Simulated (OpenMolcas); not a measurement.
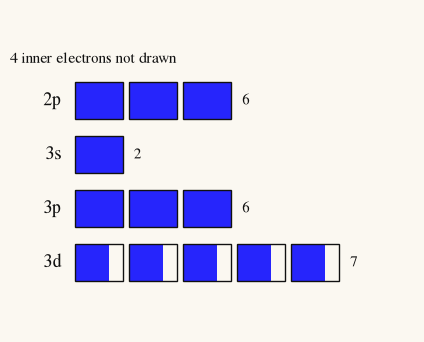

Fig. 1: The outer shells of the leading configuration of the lowest level: a box for each of the 2l + 1 orbitals, shaded by the share of the shell that is filled, with the electron count at the right.

# Run report: Ni³⁺, multiconfigurational calculation

- system: Ni³⁺, among 6 point charges of −2 e at 2.06 Å, tetragonal octahedron (D4h), axial distortion 0.93, whose field is part of the energies.
- method: state-averaged CASSCF, active space 7 electrons in the shell 3d, basis ANO-RCC-VDZP, DKH2 scalar Hamiltonian, spin-orbit coupling by RASSI with atomic mean-field integrals (OpenMolcas)

**Input**
```
&GATEWAY
Coord
1

Ni 0.0 0.0 0.0
Basis=ANO-RCC-VDZP
Group=XYZ
NoMove
AngMom=0.0 0.0 0.0
AMFI
XField
3 Angstrom 0
2.060000 0.000000 0.000000 -2.000000
0.000000 2.060000 0.000000 -2.000000
0.000000 0.000000 1.915800 -2.000000
&SEWARD
&RASSCF
FileOrb=start.orb
Symmetry=1
Spin=4
nActEl=7 0 0
Inactive=3 6
Ras2=5 0
CIRoot=10 10 1
SDav=10
CIMx=300
Iter=120 100
PrWF=0.3
OrbListing=Nothing
MaxOrb=0
>>> COPY $Project.JobIph JOB001
&RASSCF
FileOrb=start.orb
Symmetry=1
Spin=2
nActEl=7 0 0
Inactive=3 6
Ras2=5 0
CIRoot=40 40 1
SDav=40
CIMx=300
Iter=120 100
PrWF=0.3
OrbListing=Nothing
MaxOrb=0
>>> COPY $Project.JobIph JOB002
&RASSI
NrOfJobIphs=2 10 40
1 2 3 4 5 6 7 8 9 10
1 2 3 4 5 6 7 8 9 10 11 12 13 14 15 16 17 18 19 20 21 22 23 24 25 26 27
28 29 30 31 32 33 34 35 36 37 38 39 40
IphNames
JOB001
JOB002
EJob
SpinOrbit
DIPRint=1.0
SOCoupling=1000.0
Subsets=2
Property=9
'ANGMOM' 1 'ANGMOM' 2 'ANGMOM' 3 'MLTPL  1' 1 'MLTPL  1' 2 'MLTPL  1' 3
'AMFI' 1 'AMFI' 2 'AMFI' 3
SOProperty=3
'ANGMOM' 1 'ANGMOM' 2 'ANGMOM' 3
```

The file start.orb holds starting orbitals from an earlier step. A driver script formed the levels outside the program, from RASSI's spin-orbit matrix and the active-space energies, averaged over the components of each term or state.

Run as:
```bash
OMP_NUM_THREADS=1 MOLCAS_MEM=1689 MOLCAS_PROJECT=a pymolcas a.inp > a.log  # once for each step of the input, in one work folder
```

**Output (extracts)**
```
--- SEWARD ---
Basis set label: NI.ANO-RCC...5S4P2D1F.

      Electronic valence basis set:
      ------------------
      Associated Effective Charge  28.000000 au
      Associated Actual Charge     28.000000 au
      Nuclear Model: Point charge

      Shell  nPrim  nBasis  Cartesian Spherical Contaminant
         s      21       5        X
         p      15       4        X
         d      10       2                 X
         f       6       1                 X
                  Relativistic Douglas-Kroll-Hess integrals:
                    - DKH order of Hamiltonian: 2
                    - DKH order of Properties : 0
                  Atomic mean-field integrals
--- RASSCF ---
Wave function specifications:
      -----------------------------

      Number of closed shell electrons          18
      Number of electrons in active shells       7
      Max number of holes in RAS1 space          0
      Max nr of electrons in RAS3 space          0
      Number of inactive orbitals                9
      Number of active orbitals                  5
      Number of secondary orbitals              20
      Spin quantum number                      1.5
      State symmetry                             1
Orbital specifications:
      -----------------------

      Symmetry species                           1   2
                                                ag  au
      Frozen orbitals                            0   0
      Inactive orbitals                          3   6
      Active orbitals                            5   0
      RAS1 orbitals                              0   0
      RAS2 orbitals                              5   0
      RAS3 orbitals                              0   0
      Secondary orbitals                         7  13
      Deleted orbitals                           0   0
      Number of basis functions                 15  19
      Number of CSFs                            10
      Number of root(s) required                10
      Iter CI   SX   CI       RASSCF       Energy    max ROT     max BLB   max BLB  Level Ln srch  Step   QN
          iter iter root      energy       change     param      element    value   shift minimum  type update
 Nr of preliminary CI iterations:   1
      Total energies have been shifted. Add                -1000.00 au
        1   1    6    0  -526.01233629    0.00E+00  -1.67E-01*   6  13 1  6.71E-01*  0.00   0.00    SX    NO
        2   1    7    0  -526.31916719   -3.07E-01* -7.13E-02    5  11 2  4.31E-01*  0.35   0.00    SX    NO
        3   1    7    0  -526.38021219   -6.10E-02*  4.63E-02    6  12 2 -1.82E-01*  0.05   0.00    SX    NO
        4   1    7    0  -526.39218388   -1.20E-02*  3.24E-02    5  11 2  1.35E-01*  0.23   0.00    SX    NO
        5   1    6    0  -526.39966496   -7.48E-03*  1.23E-02    6  12 2 -8.97E-02*  0.10   0.61    QN   YES
        6   1    6    0  -526.40516139   -5.50E-03* -2.65E-04    6  12 2 -3.01E-03*  0.15   1.02    QN   YES
        7   1    5    0  -526.40516478   -3.39E-06*  6.20E-05    6  12 2 -2.03E-04*  0.15   1.04    QN   YES
        8   1    4    0  -526.40516480   -2.68E-08*  1.94E-05    4  11 1 -2.16E-05   0.15   1.20    QN   YES
        9   1    3    0  -526.40516481   -1.21E-09  -1.91E-06    4  10 2  4.86E-06   0.15   1.05    QN   YES
      Convergence after  9 iterations
       10   1    3    0  -526.40516481   -1.39E-11  -1.91E-06    5  11 2  8.47E-07   0.15   1.05    QN   YES
      Natural orbitals and occupation numbers for root  1
      sym 1:   1.850861   1.149139   1.000000   1.850861   1.149139
      Natural orbitals and occupation numbers for root  2
      sym 1:   1.850861   1.850861   1.000000   1.149139   1.149139
      Natural orbitals and occupation numbers for root  3
      sym 1:   1.197229   1.802771   1.000000   1.802771   1.197229
::    RASSCF root number  1 Total energy:  -1526.44468268
::    RASSCF root number  2 Total energy:  -1526.44468268
::    RASSCF root number  3 Total energy:  -1526.44148930
::    RASSCF root number  4 Total energy:  -1526.43171924
::    RASSCF root number  5 Total energy:  -1526.43171924
::    RASSCF root number  6 Total energy:  -1526.42976043
::    RASSCF root number  7 Total energy:  -1526.41609941
::    RASSCF root number  8 Total energy:  -1526.34520504
::    RASSCF root number  9 Total energy:  -1526.33314501
::    RASSCF root number 10 Total energy:  -1526.33314501
--- RASSCF ---
Wave function specifications:
      -----------------------------

      Number of closed shell electrons          18
      Number of electrons in active shells       7
      Max number of holes in RAS1 space          0
      Max nr of electrons in RAS3 space          0
      Number of inactive orbitals                9
      Number of active orbitals                  5
      Number of secondary orbitals              20
      Spin quantum number                      0.5
      State symmetry                             1
Orbital specifications:
      -----------------------

      Symmetry species                           1   2
                                                ag  au
      Frozen orbitals                            0   0
      Inactive orbitals                          3   6
      Active orbitals                            5   0
      RAS1 orbitals                              0   0
      RAS2 orbitals                              5   0
      RAS3 orbitals                              0   0
      Secondary orbitals                         7  13
      Deleted orbitals                           0   0
      Number of basis functions                 15  19
      Number of CSFs                            40
      Number of root(s) required                40
      Iter CI   SX   CI       RASSCF       Energy    max ROT     max BLB   max BLB  Level Ln srch  Step   QN
          iter iter root      energy       change     param      element    value   shift minimum  type update
 Nr of preliminary CI iterations:   1
      Total energies have been shifted. Add                -1000.00 au
        1   1    4    0  -526.26577048    0.00E+00  -5.63E-03    6  13 1 -1.83E-02*  0.15   0.00    SX    NO
        2   1    5    0  -526.26604127   -2.71E-04*  2.79E-03    6  12 2 -1.56E-02*  0.13   0.00    SX    NO
        3   1    5    0  -526.26610192   -6.06E-05* -2.19E-03    6  12 2  8.48E-03*  0.14   0.00    SX    NO
        4   1    5    0  -526.26613100   -2.91E-05* -1.52E-03    6  12 2 -6.49E-03*  0.13   0.00    SX    NO
        5   1    5    0  -526.26614538   -1.44E-05* -6.32E-04    6  12 2  4.54E-03*  0.14   0.58    LS   YES
        6   1    4    0  -526.26616030   -1.49E-05* -8.34E-06    6  12 2 -3.99E-05   0.14   1.00    QN   YES
        7   1    3    0  -526.26616030   -1.96E-09  -3.28E-06    6  12 2 -9.90E-06   0.14   1.22    QN   YES
      Convergence after  7 iterations
        8   1    3    0  -526.26616030   -7.59E-11  -3.28E-06    6   9 1  5.98E-07   0.14   1.22    QN   YES
      Natural orbitals and occupation numbers for root  1
      sym 1:   1.787569   1.827804   0.441063   1.827804   1.115760
      Natural orbitals and occupation numbers for root  2
      sym 1:   1.835523   1.665441   1.166318   1.665441   0.667276
      Natural orbitals and occupation numbers for root  3
      sym 1:   1.302011   1.662310   0.820202   1.662310   1.553167
::    RASSCF root number  1 Total energy:  -1526.34838744
::    RASSCF root number  2 Total energy:  -1526.34296776
::    RASSCF root number  3 Total energy:  -1526.34189301
::    RASSCF root number  4 Total energy:  -1526.34126651
::    RASSCF root number  5 Total energy:  -1526.34126651
::    RASSCF root number  6 Total energy:  -1526.33979674
::    RASSCF root number  7 Total energy:  -1526.33979674
::    RASSCF root number  8 Total energy:  -1526.33673733
::    RASSCF root number  9 Total energy:  -1526.33483443
::    RASSCF root number 10 Total energy:  -1526.31350546
::    RASSCF root number 11 Total energy:  -1526.31350546
::    RASSCF root number 12 Total energy:  -1526.31146984
::    RASSCF root number 13 Total energy:  -1526.30794876
::    RASSCF root number 14 Total energy:  -1526.30794876
::    RASSCF root number 15 Total energy:  -1526.30756739
::    RASSCF root number 16 Total energy:  -1526.30596162
::    RASSCF root number 17 Total energy:  -1526.30494153
::    RASSCF root number 18 Total energy:  -1526.30252322
::    RASSCF root number 19 Total energy:  -1526.30252322
::    RASSCF root number 20 Total energy:  -1526.30169409
::    RASSCF root number 21 Total energy:  -1526.29628520
::    RASSCF root number 22 Total energy:  -1526.29425508
::    RASSCF root number 23 Total energy:  -1526.29425508
::    RASSCF root number 24 Total energy:  -1526.29405912
::    RASSCF root number 25 Total energy:  -1526.29256276
::    RASSCF root number 26 Total energy:  -1526.29077672
::    RASSCF root number 27 Total energy:  -1526.28694171
::    RASSCF root number 28 Total energy:  -1526.28694171
::    RASSCF root number 29 Total energy:  -1526.21194429
::    RASSCF root number 30 Total energy:  -1526.21083419
--- RASSI ---
SPIN-FREE ENERGIES:
  (Shifted by EMIN (a.u.) =      -1526.4446826831)

 SF State       Relative EMIN(au)   Rel lowest level(eV)    D:o, cm**(-1)      L_eff

     1             0.0000000000        0.0000000000              0.0000         3.0
     2             0.0000000000        0.0000000000              0.0000         3.0
     3             0.0031933833        0.0868963867            700.8666         3.0
     4             0.0129634402        0.3527531795           2845.1463         3.0
     5             0.0129634402        0.3527531795           2845.1463         3.0
     6             0.0149222506        0.4060551234           3275.0554         3.0
     7             0.0285832722        0.7777904609           6273.3031         3.0
    11             0.0962952397        2.6203269619          21134.3622         4.0
     8             0.0994776451        2.7069246243          21832.8195         1.0
    12             0.1017149250        2.7678041098          22323.8457         4.0
    13             0.1027896729        2.7970494906          22559.7256         4.0
    14             0.1034161775        2.8140975490          22697.2274         4.1
    15             0.1034161775        2.8140975490          22697.2274         4.1
    16             0.1048859422        2.8540918851          23019.8035         4.0
    17             0.1048859422        2.8540918851          23019.8035         4.0
    18             0.1079453504        2.9373426219          23691.2660         4.1
    19             0.1098482495        2.9891231456          24108.9041         4.0
    10             0.1115376695        3.0350946071          24479.6889         1.0
     9             0.1115376695        3.0350946071          24479.6889         1.0
    20             0.1311772279        3.5695142160          28790.0737         3.2
    21             0.1311772279        3.5695142160          28790.0737         3.2
    22             0.1332128459        3.6249062035          29236.8403         4.0
    23             0.1367339266        3.7207196898          30009.6281         4.9
    24             0.1367339266        3.7207196898          30009.6281         4.9
    25             0.1371152980        3.7310973334          30093.3295         4.8
    26             0.1387210605        3.7747923583          30445.7536         4.4
    27             0.1397411570        3.8025505983          30669.6389         4.8
    28             0.1421594669        3.8683561622          31200.3966         4.0
    29             0.1421594669        3.8683561622          31200.3966         4.0
    30             0.1429885894        3.8909177361          31382.3680         4.9
    31             0.1483974851        4.0381012841          32569.4833         3.7
    32             0.1504276057        4.0933436819          33015.0433         4.1
    33             0.1504276057        4.0933436819          33015.0433         4.1
    34             0.1506235582        4.0986758204          33058.0499         2.3
    35             0.1521199226        4.1393939697          33386.4639         2.5
    36             0.1539059581        4.1879944709          33778.4534         2.2
    37             0.1577409701        4.2923504641          34620.1413         3.2
    38             0.1577409701        4.2923504641          34620.1413         3.2
    39             0.2327383926        6.3331342945          51080.1729         3.0
    40             0.2338484980        6.3633418014          51323.8129         3.0
Eigenvalues of complex Hamiltonian:
   -----------------------------------
  (Shifted by EMIN (a.u.) =      -1526.4446826831)

 SO State       Relative EMIN(au)   Rel lowest level(eV)    D:o, cm**(-1)     J-value

     1            -0.0046358084        0.0000000000              0.0000         2.3
     2            -0.0046358084        0.0000000000              0.0000         2.3
     3            -0.0025702350        0.0562071160            453.3410         3.1
     4            -0.0025702350        0.0562071160            453.3410         3.1
     5            -0.0011375335        0.0951929105            767.7826         3.6
     6            -0.0011375335        0.0951929105            767.7826         3.6
     7             0.0017401170        0.1734977681           1399.3539         3.5
     8             0.0017401170        0.1734977681           1399.3539         3.5
     9             0.0017957909        0.1750127337           1411.5729         2.9
    10             0.0017957909        0.1750127337           1411.5729         2.9
    11             0.0034574462        0.2202286777           1776.2641         2.7
    12             0.0034574462        0.2202286777           1776.2641         2.7
    13             0.0123388262        0.4619033374           3725.5017         3.1
    14             0.0123388262        0.4619033374           3725.5017         3.1
    15             0.0126830718        0.4712707381           3801.0548         3.2
    16             0.0126830718        0.4712707381           3801.0548         3.2
    17             0.0133186091        0.4885645879           3940.5391         2.5
    18             0.0133186091        0.4885645879           3940.5391         2.5
    19             0.0142249652        0.5132277956           4139.4613         2.4
    20             0.0142249652        0.5132277956           4139.4613         2.4
    21             0.0150169435        0.5347786229           4313.2805         2.2
    22             0.0150169435        0.5347786229           4313.2805         2.2
    23             0.0162262187        0.5676846760           4578.6857         2.2
    24             0.0162262187        0.5676846760           4578.6857         2.2
    25             0.0296316875        0.9324660655           7520.8460         2.3
    26             0.0296316875        0.9324660655           7520.8460         2.3
    27             0.0297441676        0.9355268058           7545.5326         2.3
    28             0.0297441676        0.9355268058           7545.5326         2.3
    29             0.0949497123        2.7098600668          21856.4954         3.7
    30             0.0949497123        2.7098600668          21856.4954         3.7
    31             0.0984488417        2.8050762295          22624.4656         1.6
    32             0.0984488417        2.8050762295          22624.4656         1.6
    33             0.0985855073        2.8087950910          22654.4602         2.3
    34             0.0985855073        2.8087950910          22654.4602         2.3
    35             0.0999051916        2.8447055296          22944.0974         3.2
    36             0.0999051916        2.8447055296          22944.0974         3.2
    37             0.1005255366        2.8615859780          23080.2474         4.3
    38             0.1005255366        2.8615859780          23080.2474         4.3
    39             0.1021479005        2.9057327481          23436.3152         3.6
    40             0.1021479005        2.9057327481          23436.3152         3.6
    41             0.1044836673        2.9692922014          23948.9567         3.3
Weights of the five most important spin-orbit-free states for each spin-orbit state.

 SO State  Total energy (au)           Spin-free states, spin, and weights
 -------------------------------------------------------------------------------------------------------
    1        -0.004636       1 1.5  0.4646    2 1.5  0.4646    3 1.5  0.0496    5 1.5  0.0091    4 1.5  0.0091
    2        -0.004636       1 1.5  0.4646    2 1.5  0.4646    3 1.5  0.0496    5 1.5  0.0091    4 1.5  0.0091
    3        -0.002570       2 1.5  0.4218    1 1.5  0.4218    3 1.5  0.1177    6 1.5  0.0223    4 1.5  0.0068
    4        -0.002570       1 1.5  0.4218    2 1.5  0.4218    3 1.5  0.1177    6 1.5  0.0223    4 1.5  0.0068
    5        -0.001138       2 1.5  0.3405    1 1.5  0.3405    3 1.5  0.2337    6 1.5  0.0439    4 1.5  0.0195
    6        -0.001138       1 1.5  0.3405    2 1.5  0.3405    3 1.5  0.2337    6 1.5  0.0439    4 1.5  0.0195
    7         0.001740       3 1.5  0.6781    5 1.5  0.0810    4 1.5  0.0810    1 1.5  0.0753    2 1.5  0.0753
    8         0.001740       3 1.5  0.6781    5 1.5  0.0810    4 1.5  0.0810    1 1.5  0.0753    2 1.5  0.0753
    9         0.001796       2 1.5  0.3956    1 1.5  0.3956    3 1.5  0.0894    4 1.5  0.0410    5 1.5  0.0410
   10         0.001796       2 1.5  0.3956    1 1.5  0.3956    3 1.5  0.0894    4 1.5  0.0410    5 1.5  0.0410
   11         0.003457       3 1.5  0.5930    2 1.5  0.1781    1 1.5  0.1781    5 1.5  0.0216    4 1.5  0.0216
   12         0.003457       3 1.5  0.5930    1 1.5  0.1781    2 1.5  0.1781    4 1.5  0.0216    5 1.5  0.0216
```

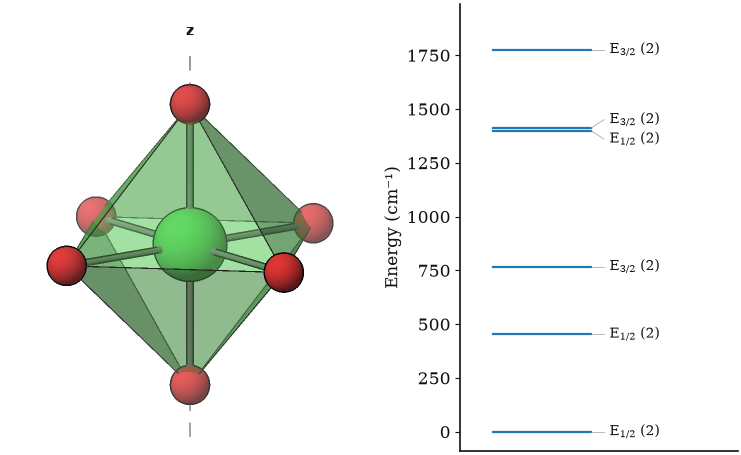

Fig. 2: Ni³⁺ (3d⁷) among 6 point charges of −2 e at 2.06 Å, arranged as: tetragonal octahedron (D4h), axial distortion 0.93, with its levels. Labels give the representation in O, Td, D4 or D3 as the site allows (double group for half-integer spin) where it could be assigned and, in brackets, the degeneracy; spin-free states, where drawn, share the zero of the spin-orbit levels. The ground level is E₁/₂, a Kramers doublet, 100 % from states of spin multiplicity 4. Its principal g values are 1.44, 1.44 and 10.06, easy-axis. The next level lies at 453 cm⁻¹ (E₁/₂).

**Results in brief**

- outcome: converged
- energy of the lowest spin-free term: −1526.44468 hartree
- energy of the lowest spin-orbit level: −1526.44932 hartree
- largest spread among components of a term: 0.0 cm⁻¹
- hardware: 1 thread of Intel Xeon @ 2.90GHz (Ice Lake), 128 GiB of memory available, shared host
- wall time: 14 s

**Remarks**

Without dynamic correlation the splittings between terms come out too large, often by 20 to 50 %. To bear in mind: point charges lack covalency, field too small at true ligand charges; small active space favours high spin, ground spin may be wrong.
